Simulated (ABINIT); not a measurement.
**Li2O (Fm-3m): a self-consistent loop beyond G0W0, cycle by cycle**

Wanted: G0W0 and self-consistent gaps of Li2O (Fm-3m), with the cost of the cycles.

Method: LDA and many-body steps on it, plane waves, in ABINIT 10.8.3.

## (1) The starting structure

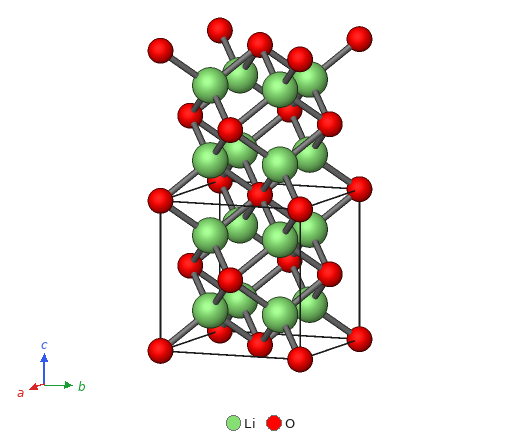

Start, viewed slightly off an axis; lithium green, oxygen red. 1×1×2 cells are drawn. This picture shows the conventional cell, with its axes. Some periodic images of atoms are drawn too.

As a file:

```cif
data_structure
_symmetry_space_group_name_H-M 'P 1'
_symmetry_Int_Tables_number 1
_cell_length_a 3.2598
_cell_length_b 3.2598
_cell_length_c 3.2598
_cell_angle_alpha 60.000
_cell_angle_beta 60.000
_cell_angle_gamma 60.000
_cell_volume 24.49
loop_
_atom_site_label
_atom_site_type_symbol
_atom_site_fract_x
_atom_site_fract_y
_atom_site_fract_z
_atom_site_occupancy
Li1 Li 0.25000 0.25000 0.25000 1
Li2 Li 0.75000 0.75000 0.75000 1
O3 O 0.00000 0.00000 0.00000 1
```

The cell and positions come from the Crystallography Open Database and are kept as given unless a step says otherwise.

## (2) Empty states on the mesh, 4×4×4 mesh, 39 bands

This step: ABINIT 10.8.3; DFT, LDA, plane waves, norm-conserving pseudopotentials.

The sums over transitions need many empty states on a uniform mesh; this step solves for them.

File run.abi:

```
acell 3*1.0 Angstrom
rprim 
  -0.000000000000 2.305000000000 2.305000000000
  2.305000000000 0.000000000000 2.305000000000
  2.305000000000 2.305000000000 -0.000000000000
ntypat 2
znucl 3 8
natom 3
typat 1 1 2
xred 
  0.250000000000 0.250000000000 0.250000000000
  0.750000000000 0.750000000000 0.750000000000
  0.000000000000 0.000000000000 0.000000000000
pp_dirpath "pseudos"
pseudos "Li.upf, O.upf"
ecut 36
ngkpt 4 4 4
nshiftk 1
shiftk 0 0 0
kptopt 1
chksymbreak 0
iscf -2
irdden 1
istwfk *1
nband 39
nbdbuf 4
tolwfr 1e-09
nstep 60
prtvol 0
indata_prefix "in"
outdata_prefix "out"
tmpdata_prefix "tmp"
```

On the command line:

```console
OMP_NUM_THREADS=1 mpirun -n 4 abinit run.abi > log
```

Numbers of over 12 decimals in the logs are rounded to 6 here.

The program printed:

```text
.Version 10.8.3 of ABINIT. v10.8.2 released Aug 2026.

 Symmetries : space group Fm -3 m (#225); Bravais cF (face-center cubic)
[... echo of the input left out ...]
== DATASET  1 ==================================================================
-   mpi_nproc: 4, omp_nthreads: 1 (-1 if OMP is not activated)

--- !DatasetInfo
iteration_state: {dtset: 1, }
dimensions: {natom: 3, nkpt: 8, mband: 39, nsppol: 1, nspinor: 1, nspden: 1, mpw: 1724, }
cutoff_energies: {ecut:  36.0, pawecutdg:  -1.0, }
[...]
1.03605    1.03605    1.04509    1.20495    1.72840    1.72840    1.72840    1.80955
   1.80955    1.86131    1.86131    1.86131    1.93558    1.93558    1.93558    2.15627
   2.15627    2.15627    2.17348    2.48567    2.48670    2.49227    2.49699
 prteigrs : prtvol=0 or 1, do not print more k-points.

== END DATASET(S) ==============================================================
================================================================================

 -outvars: echo values of variables after computation  --------
            nband          39
             nkpt           8
          spgroup         225
 [... the other variables as echoed above ...]

 Calculation completed.
```

The job ended after 4 s (4 MPI ranks of Arm Neoverse V1, shared host; peak memory 0.24 GiB).

This step gave:

- gap: 4.840 eV
- k of the valence top: 0, 0, 0
- k of the conduction bottom: 0.5, 0.5, 0
- least direct gap: 5.306 eV
- k points computed: 8
- lowest point of the top converged band, above the valence top: 56.5695 eV

On this mesh the gap is 4.840 eV.

The density comes from a self-consistent run that is not shown.

## (3) Screening, 4×4×4 mesh, 35 bands, screening to 130.6 eV

The RPA dielectric matrix is built and inverted for each q.

This step: RPA screening on LDA, plane waves, norm-conserving pseudopotentials.

Edit run.abi of step 2 so:

```diff
@@ -21,10 +21,11 @@
 chksymbreak 0
-iscf -2
-irdden 1
 istwfk *1
-nband 39
-nbdbuf 4
-tolwfr 1e-09
-nstep 60
-prtvol 0
+occopt 1
+irdwfk 1
+optdriver 3
+nband 35
+ecuteps 4.8
+inclvkb 2
+awtr 1
+symchi 1
 indata_prefix "in"
```

The program printed:

```text
.Version 10.8.3 of ABINIT. v10.8.2 released Aug 2026.

 Symmetries : space group Fm -3 m (#225); Bravais cF (face-center cubic)
[... echo of the input left out ...]
== DATASET  1 ==================================================================
-   mpi_nproc: 4, omp_nthreads: 1 (-1 if OMP is not activated)

--- !DatasetInfo
iteration_state: {dtset: 1, }
dimensions: {natom: 3, nkpt: 8, mband: 35, nsppol: 1, nspinor: 1, nspden: 1, mpw: 1724, }
cutoff_energies: {ecut:  36.0, pawecutdg:  -1.0, }
electrons: {nelect:   1.20000000E+01, charge:   0.00000000E+00, occopt:   1.00000000E+00, tsmear:   1.00000000E-02, }

 SCREENING: Calculation of the susceptibility and dielectric matrices

 Based on a program developped by R.W. Godby, V. Olevano, G. Onida, and L. Reining.
 Incorporated in ABINIT by V. Olevano, G.-M. Rignanese, and M. Torrent.
.Using double precision arithmetic ; gwpc =  8

[... cell and pseudopotentials left out ...]
--------------------------------------------------------------------------------

 ==== K-mesh for the wavefunctions ====
 Number of points in the irreducible wedge :     8
[... list of points left out ...]
 Together with 48 symmetry operations and time-reversal symmetry
 yields    64 points in the full Brillouin Zone.

 ==== Q-mesh for the screening function ====
 Number of points in the irreducible wedge :     8
[... list of points left out ...]
 Together with 48 symmetry operations and time-reversal symmetry
 yields    64 points in the full Brillouin Zone.

 setmesh: FFT mesh size selected  =    24x   24x   24
          total number of points  =        13824

 vcoul_init : cutoff-mode = AUXILIARY_FUNCTION
 q-points for optical limit:   1
     1)      0.000010    0.000020    0.000030

- screening: taking advantage of time-reversal symmetry
- Maximum band index for partially occupied states nbvw = 6
- Remaining bands to be divided among processors   nbcw = 29
- Number of bands treated by each node ~7

 Number of electrons calculated from density =   12.0000; Expected =   12.0000
 average of density, n =  0.072601
 r_s =    1.4870
 omega_plasma =   25.9912 [eV]

 calculating chi0 at frequencies [eV] :
  1    0.000000E+00    0.000000E+00
  2    0.000000E+00    2.599121E+01

--------------------------------------------------------------------------------
  q-point number  1        q = ( 0.000000, 0.000000, 0.000000) [r.l.u.]
--------------------------------------------------------------------------------
[... chi0 elements left out ...]
 For q-point:  0.000010 0.000020 0.000030
  dielectric constant =   2.8281
  dielectric constant without local fields =   3.0729

  Average fulfillment of the sum rule on Im[epsilon] for q-point    1 :     49.23  [%]
[... wings left out ...]
  q-point number  2        q = ( 0.250000, 0.000000, 0.000000) [r.l.u.]
--------------------------------------------------------------------------------
[... chi0 elements left out ...]
  Average fulfillment of the sum rule on Im[epsilon] for q-point    2 :     68.29  [%]

 [... 6 further q-points ...]
```

Wall time 4 s (4 MPI ranks); peak memory 0.39 GiB.

This step gave:

* ε∞ with local fields, on this mesh, along the program's q direction: 2.828
* the same without local fields: 3.073
* plasma frequency: 25.99 eV
* plane waves in the screening matrix: 65

Local fields lower ε∞ by 8 %. On a Γ-centred mesh this coarse the value itself is usually too large, while a short band sum pulls it down.

## (4) G0W0

The self-energy is evaluated for the states that the input lists, and the levels follow from it, in one-shot runs by the linearised quasiparticle equation.

This step: G0W0 on LDA, plane waves, norm-conserving pseudopotentials.

Edit run.abi of step 3 so:

```diff
@@ -24,8 +24,17 @@
 irdwfk 1
-optdriver 3
+optdriver 4
 nband 35
+gwcalctyp 0
+ecutsigx 36
+symsigma 1
+nkptgw 2
+kptgw 
+  0.0000000000 0.0000000000 0.0000000000
+  0.5000000000 0.5000000000 0.0000000000
+bdgw 
+  4 10
+  5 9
 ecuteps 4.8
-inclvkb 2
-awtr 1
-symchi 1
+irdscr 1
+ppmodel 1
 indata_prefix "in"
```

The program printed:

```text
.Version 10.8.3 of ABINIT. v10.8.2 released Aug 2026.

 Symmetries : space group Fm -3 m (#225); Bravais cF (face-center cubic)
[... echo of the input left out ...]
== DATASET  1 ==================================================================
-   mpi_nproc: 4, omp_nthreads: 1 (-1 if OMP is not activated)

--- !DatasetInfo
iteration_state: {dtset: 1, }
dimensions: {natom: 3, nkpt: 8, mband: 35, nsppol: 1, nspinor: 1, nspden: 1, mpw: 1724, }
cutoff_energies: {ecut:  36.0, pawecutdg:  -1.0, }
electrons: {nelect:   1.20000000E+01, charge:   0.00000000E+00, occopt:   1.00000000E+00, tsmear:   1.00000000E-02, }

 SIGMA: Calculation of the GW corrections

 Based on a program developped by R.W. Godby, V. Olevano, G. Onida, and L. Reining.
 Incorporated in ABINIT by V. Olevano, G.-M. Rignanese, and M. Torrent.
.Using double precision arithmetic ; gwpc =  8

[... cell and pseudopotentials left out ...]
--------------------------------------------------------------------------------

 ==== K-mesh for the wavefunctions ====
 Number of points in the irreducible wedge :     8
[... list of points left out ...]
 Together with 48 symmetry operations and time-reversal symmetry
 yields    64 points in the full Brillouin Zone.

 ==== Q-mesh for screening function ====
 Number of points in the irreducible wedge :     8
[... list of points left out ...]
 Together with 48 symmetry operations and time-reversal symmetry
 yields    64 points in the full Brillouin Zone.

 vcoul_init : cutoff-mode = AUXILIARY_FUNCTION
 q-points for optical limit:   1
     1)      0.000010    0.000020    0.000030
 setmesh: FFT mesh size selected  =    36x   36x   36
          total number of points  =        46656

 Number of electrons calculated from density =   12.0000; Expected =   12.0000
 average of density, n =  0.072601
 r_s =    1.4870
 omega_plasma =   25.9912 [eV]

 === KS Band Gaps ===
  >>>> For spin  1
   Minimum direct gap =   5.3066 [eV], located at k-point      :   0.0000  0.0000  0.0000
   Fundamental gap    =   4.8404 [eV], Top of valence bands at :   0.0000  0.0000  0.0000
                                       Bottom of conduction at :   0.5000  0.5000  0.0000
 SIGMA fundamental parameters:
 PLASMON POLE MODEL  1
 number of plane-waves for SigmaX                 1687
 number of plane-waves for SigmaC and W             65
 number of plane-waves for wavefunctions          1687
 number of bands                                    35
 number of independent spin polarizations            1
 number of spinorial components                      1
 number of k-points in IBZ                           8
 number of q-points in IBZ                           8
 number of symmetry operations                      48
 number of k-points in BZ                           64
 number of q-points in BZ                           64
 number of frequencies for dSigma/dE                 9
 frequency step for dSigma/dE [eV]                0.25
 number of omega for Sigma on real axis              0
 max omega for Sigma on real axis  [eV]           0.00
 zcut for avoiding poles [eV]                     0.10

 EPSILON^-1 parameters (SCR file):
 dimension of the eps^-1 matrix on file             65
 dimension of the eps^-1 matrix used                65
 number of plane-waves for wavefunctions          1687
 number of bands                                    35
 number of q-points in IBZ                           8
 number of frequencies                               2
 number of real frequencies                          1
 number of imag frequencies                          1

 matrix elements of self-energy operator (all in [eV])

 Perturbative Calculation

--- !SelfEnergy_ee
iteration_state: {dtset: 1, }
kpoint     : [   0.000,    0.000,    0.000, ]
spin       : 1
KS_gap     :    5.307
QP_gap     :    7.702
Delta_QP_KS:    2.395
data: !SigmaeeData |
     Band     E0 <VxcDFT>   SigX SigC(E0)      Z dSigC/dE  Sig(E)    E-E0       E
        4   0.575 -19.074 -24.686   4.236   0.792  -0.263 -20.163  -1.090  -0.514
        5   0.575 -19.074 -24.686   4.236   0.792  -0.263 -20.163  -1.090  -0.514
        6   0.575 -19.074 -24.686   4.236   0.792  -0.263 -20.163  -1.090  -0.514
        7   5.882 -10.964  -6.079  -3.344   0.848  -0.179  -9.658   1.306   7.188
        8  12.234  -9.780  -3.533  -3.797   0.858  -0.166  -7.678   2.102  14.336
        9  12.234  -9.780  -3.533  -3.797   0.858  -0.166  -7.678   2.102  14.336
[...]
--- !SelfEnergy_ee
iteration_state: {dtset: 1, }
kpoint     : [   0.500,    0.500,    0.000, ]
spin       : 1
KS_gap     :    6.272
QP_gap     :    8.891
Delta_QP_KS:    2.618
data: !SigmaeeData |
     Band     E0 <VxcDFT>   SigX SigC(E0)      Z dSigC/dE  Sig(E)    E-E0       E
[...]
7   5.416  -8.711  -3.876  -3.284   0.859  -0.164  -7.378   1.333   6.749
        8  13.891 -12.976  -5.959  -4.220   0.814  -0.228 -10.699   2.277  16.168
        9  13.891 -12.976  -5.959  -4.220   0.814  -0.228 -10.699   2.277  16.168

== END DATASET(S) ==============================================================
================================================================================

 -outvars: echo values of variables after computation  --------
           etotal      0.0000000000E+00
            nband          35
             nkpt           8
          spgroup         225
 [... the other variables as echoed above ...]

 Calculation completed.
```

It took 2.5 s on 4 MPI ranks; peak memory 0.12 GiB.

Numbers from this step:

| Item | Value |
| --- | --- |
| G0W0 gap on the points computed | 7.263 eV |
| starting gap on the mesh | 4.840 eV |
| k of the valence top | 0, 0, 0 |
| k of the conduction bottom | 0.5, 0.5, 0 |
| Z at the valence top | 0.792 |
| Z at the conduction bottom | 0.859 |
| least direct G0W0 gap on the computed points | 7.702 eV |

The gap on the mesh goes from 4.84 eV to 7.26 eV, a correction of +2.42 eV.

## (5) evGW0, cycle 1

This step: evGW0 on LDA, plane waves, norm-conserving pseudopotentials.

Edit run.abi of step 4 so:

```diff
@@ -26,12 +26,24 @@
 nband 35
-gwcalctyp 0
+gwcalctyp 10
 ecutsigx 36
 symsigma 1
-nkptgw 2
+nkptgw 8
 kptgw 
   0.0000000000 0.0000000000 0.0000000000
+  0.2500000000 0.0000000000 0.0000000000
+  0.5000000000 0.0000000000 0.0000000000
+  0.2500000000 0.2500000000 0.0000000000
+  0.5000000000 0.2500000000 0.0000000000
+  -0.2500000000 0.2500000000 0.0000000000
   0.5000000000 0.5000000000 0.0000000000
+  -0.2500000000 0.5000000000 0.2500000000
 bdgw 
-  4 10
-  5 9
+  1 10
+  1 10
+  1 10
+  1 10
+  1 10
+  1 10
+  1 10
+  1 10
 ecuteps 4.8
```

The program printed:

```text
.Version 10.8.3 of ABINIT. v10.8.2 released Aug 2026.

 Symmetries : space group Fm -3 m (#225); Bravais cF (face-center cubic)
[... echo of the input left out ...]
== DATASET  1 ==================================================================
-   mpi_nproc: 4, omp_nthreads: 1 (-1 if OMP is not activated)

--- !DatasetInfo
iteration_state: {dtset: 1, }
dimensions: {natom: 3, nkpt: 8, mband: 35, nsppol: 1, nspinor: 1, nspden: 1, mpw: 1724, }
cutoff_energies: {ecut:  36.0, pawecutdg:  -1.0, }
electrons: {nelect:   1.20000000E+01, charge:   0.00000000E+00, occopt:   1.00000000E+00, tsmear:   1.00000000E-02, }

 SIGMA: Calculation of the GW corrections

 Based on a program developped by R.W. Godby, V. Olevano, G. Onida, and L. Reining.
 Incorporated in ABINIT by V. Olevano, G.-M. Rignanese, and M. Torrent.
.Using double precision arithmetic ; gwpc =  8

[... cell and pseudopotentials left out ...]
--------------------------------------------------------------------------------

 ==== K-mesh for the wavefunctions ====
 Number of points in the irreducible wedge :     8
[... list of points left out ...]
 Together with 48 symmetry operations and time-reversal symmetry
 yields    64 points in the full Brillouin Zone.

 ==== Q-mesh for screening function ====
 Number of points in the irreducible wedge :     8
[... list of points left out ...]
 Together with 48 symmetry operations and time-reversal symmetry
 yields    64 points in the full Brillouin Zone.

 vcoul_init : cutoff-mode = AUXILIARY_FUNCTION
 q-points for optical limit:   1
     1)      0.000010    0.000020    0.000030
 setmesh: FFT mesh size selected  =    36x   36x   36
          total number of points  =        46656

 Number of electrons calculated from density =   12.0000; Expected =   12.0000
[...]
QP_gap     :    8.891
Delta_QP_KS:    2.618
data: !SigmaeeData |
     Band     E_DFT   <VxcDFT>   E(N-1)  <Hhartree>   SigX  SigC[E(N-1)]    Z     dSigC/dE  Sig[E(N)]  DeltaE  E(N)_pert E(N)_diago
[...]
--- !SelfEnergy_ee
iteration_state: {dtset: 1, }
kpoint     : [  -0.250,    0.500,    0.250, ]
spin       : 1
KS_gap     :    8.573
QP_gap     :   11.499
Delta_QP_KS:    2.926
data: !SigmaeeData |
     Band     E_DFT   <VxcDFT>   E(N-1)  <Hhartree>   SigX  SigC[E(N-1)]    Z     dSigC/dE  Sig[E(N)]  DeltaE  E(N)_pert E(N)_diago
[...]
9    14.542   -13.685    14.542    28.227    -6.652    -4.299     0.806    -0.241   -11.483     2.203    16.744    17.276
       10    14.542   -13.685    14.542    28.227    -6.652    -4.299     0.806    -0.241   -11.483     2.203    16.744    17.276

 New Fermi energy :        1.133155E-01 Ha ,    3.083472E+00 eV
 New Exchange energy :    -6.585779E+00 Ha ,   -1.792082E+02 eV

 === QP Band Gaps ===
  >>>> For spin  1
   Minimum direct gap =   8.2228 [eV], located at k-point      :   0.0000  0.0000  0.0000
   Fundamental gap    =   7.7685 [eV], Top of valence bands at :   0.0000  0.0000  0.0000
                                       Bottom of conduction at :   0.5000  0.5000  0.0000

 writing QP data on file : out_QPS

 Convergence of QP corrections
 >>>>> For spin  1 <<<<<
.  kptgw no:  1; Maximum DeltaE = (  -8.845   0.036) for band index:  1
.  kptgw no:  2; Maximum DeltaE = (  -8.589   0.004) for band index:  1
.  kptgw no:  3; Maximum DeltaE = (  -8.557   0.029) for band index:  2
[...]
.  kptgw no:  7; Maximum DeltaE = (  -8.718   0.038) for band index:  1
.  kptgw no:  8; Maximum DeltaE = (  -8.339   0.009) for band index:  2

== END DATASET(S) ==============================================================
================================================================================

 -outvars: echo values of variables after computation  --------
           etotal      0.0000000000E+00
            nband          35
             nkpt           8
          spgroup         225
 [... the other variables as echoed above ...]

 Calculation completed.
```

It took 9.4 s on 4 MPI ranks; peak memory 0.62 GiB; 37 s of CPU time.

Numbers from this step:

| Item | Value |
| --- | --- |
| quasiparticle gap on the mesh | 7.769 eV |
| gap of the density functional on the mesh | 4.840 eV |
| k of the valence top | 0, 0, 0 |
| k of the conduction bottom | 0.5, 0.5, 0 |
| Z at the valence top | 0.792 |
| Z at the conduction bottom | 0.859 |
| least direct quasiparticle gap on the computed points | 8.223 eV |

Against G0W0 in ABINIT (4×4×4 mesh, 35 bands, screening to 130.6 eV, Godby-Needs plasmon pole), the gap moves by +0.506 eV. This first cycle still uses the starting levels; it takes the full correction, at all points of the mesh, and its linearised value is 7.263 eV.

## (6) evGW0, cycle 2

The corrected levels of the last cycle go back in.

Edit run.abi of step 5 so:

```diff
@@ -51,2 +51,3 @@
 ppmodel 1
+irdqps 1
 indata_prefix "in"
```

The program printed:

```text
.Version 10.8.3 of ABINIT. v10.8.2 released Aug 2026.

 Symmetries : space group Fm -3 m (#225); Bravais cF (face-center cubic)
[... echo of the input left out ...]
== DATASET  1 ==================================================================
-   mpi_nproc: 4, omp_nthreads: 1 (-1 if OMP is not activated)

--- !DatasetInfo
iteration_state: {dtset: 1, }
dimensions: {natom: 3, nkpt: 8, mband: 35, nsppol: 1, nspinor: 1, nspden: 1, mpw: 1724, }
cutoff_energies: {ecut:  36.0, pawecutdg:  -1.0, }
[...]
.  kptgw no:  3; Maximum DeltaE = (   0.621  -0.243) for band index:  3
[...]
.  kptgw no:  7; Maximum DeltaE = (   0.492  -0.315) for band index:  3
.  kptgw no:  8; Maximum DeltaE = (   0.152  -0.126) for band index:  3

== END DATASET(S) ==============================================================
================================================================================

 -outvars: echo values of variables after computation  --------
           etotal      0.0000000000E+00
            nband          35
             nkpt           8
          spgroup         225
 [... the other variables as echoed above ...]

 Calculation completed.
```

It took 9.3 s on 4 MPI ranks; peak memory 0.62 GiB.

This step gave:

- quasiparticle gap on the mesh: 7.684 eV
- gap of the density functional on the mesh: 4.840 eV
- k of the valence top: 0, 0, 0
- k of the conduction bottom: 0.5, 0.5, 0
- least direct quasiparticle gap on the computed points: 8.134 eV

Against the cycle before, the gap moves by −0.085 eV.

(Part 1 of 3 ends here.)

[Paths, hosts, dates, memory and timing lines, banners, echoed tables and standing remarks are left out of the program output.]

[Logs are printed without paths, hosts, clocks, repeated set-up lines and the standing remarks that a program may print on its own settings, such as how far it seeks lower states.]

[Runs of the session that timed out or met a known fault of the program may be left out.]

[Hosts, paths, dates, database ids (printed as entryN), source tags and the programs' standing remarks are cut or masked in the printed files.]

[G0W0 gaps are taken among the corrected bands and points alone; a level outside them can change the order at an edge.]

[Where the unnamed code stands beside ABINIT at settings called matched, ABINIT's density can come from a denser mesh and the files from another edition; pairs whose starting gaps differed by over 0.03 eV were left out, so agreement reads better than it is.]
